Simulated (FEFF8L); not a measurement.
# CaO: extended fine structure at the Ca K edge

Lime (CaO), cubic, space group Fm3̄m (No. 225), a = 4.813 Å. The EXAFS of the Ca atoms was computed with FEFF from the structure: scattering paths within 5 Å, amplitude factor 1. Left: the oscillations, weighted by k². Right: the size of their Fourier transform over k from 3 to 14.5 1/Å. Ticks at the foot mark the neighbours' distances.

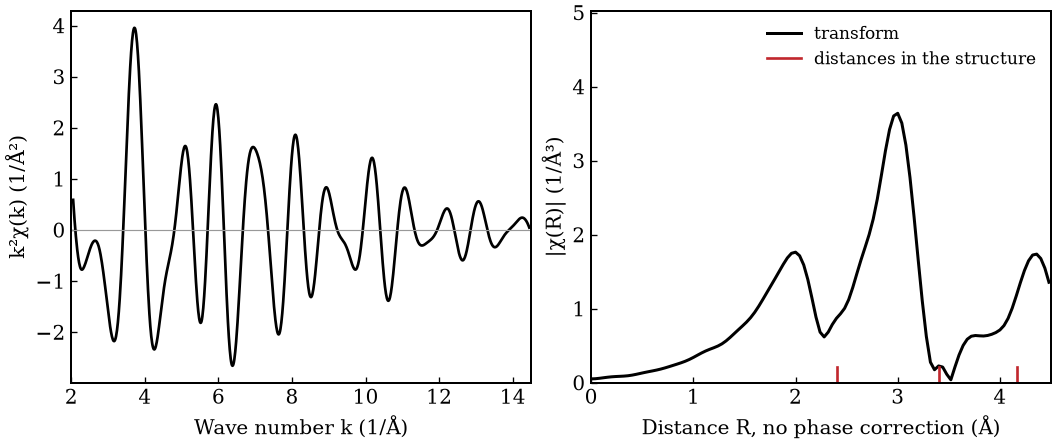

The transform's first clear peak stands at 1.99 Å, 0.42 Å short of the nearest shell (six O at 2.41 Å): without a phase correction peaks appear at too small a distance. Farther out follow 12 Ca at 3.40 Å and eight O at 4.17 Å. The highest peak lies at 2.99 Å. The damping is that of 300 K in a Debye model with an assumed Debye temperature of 640 K. As all pairs share one Debye temperature, stiff bonds come out too soft and soft ones too stiff.

Run time: 18 s on 1 thread of Arm Neoverse N1, shared host (FEFF8L, EXAFS paths, CaO, core hole full).
